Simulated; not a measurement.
# Counting the atoms in a cell of TlBr

TlBr in the orthorhombic space group Cmcm; a = 4.257 Å, b = 11.875 Å and c = 4.749 Å. The picture shows the structure after relaxing cell and atoms with LDA.

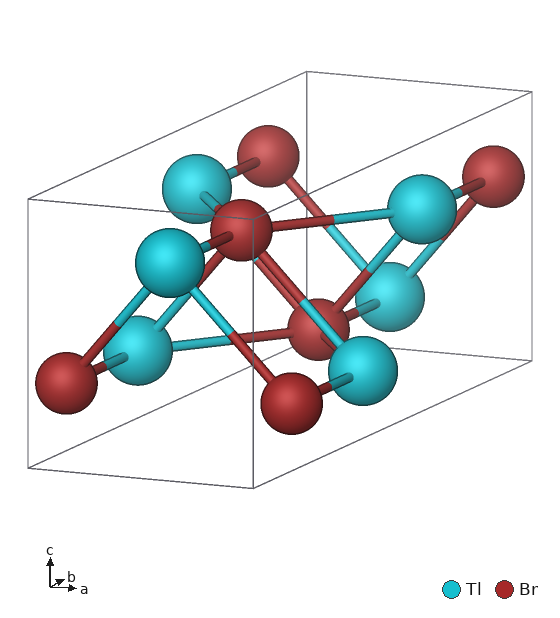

The picture shows more atoms than one cell owns: a corner is shared by eight cells, an edge by four and a face by two. That gives:

| element | place | drawn | share of each | atoms |
| --- | --- | --- | --- | --- |
| Tl | on a face | 4 | 1/2 | 2 |
| Tl | inside | 2 | 1 | 2 |
| Br | on a face | 4 | 1/2 | 2 |
| Br | inside | 2 | 1 | 2 |

So the cell holds 4 Tl and 4 Br, which is four formula units of TlBr.

Its volume is 240.05 Å³ and the atoms in it weigh 1137.14 u, so the density is 1137.14 × 1.6605 / 240.05 = 7.87 g/cm³.

TlBr normally takes another structure (Pm3̄m).

The run (cell relaxation, LDA, TlBr, 4 atoms, k-mesh 8×8×6, cutoff 420 eV) took 18 s on 2 threads of Intel Xeon 6975P-C (Granite Rapids), shared host.
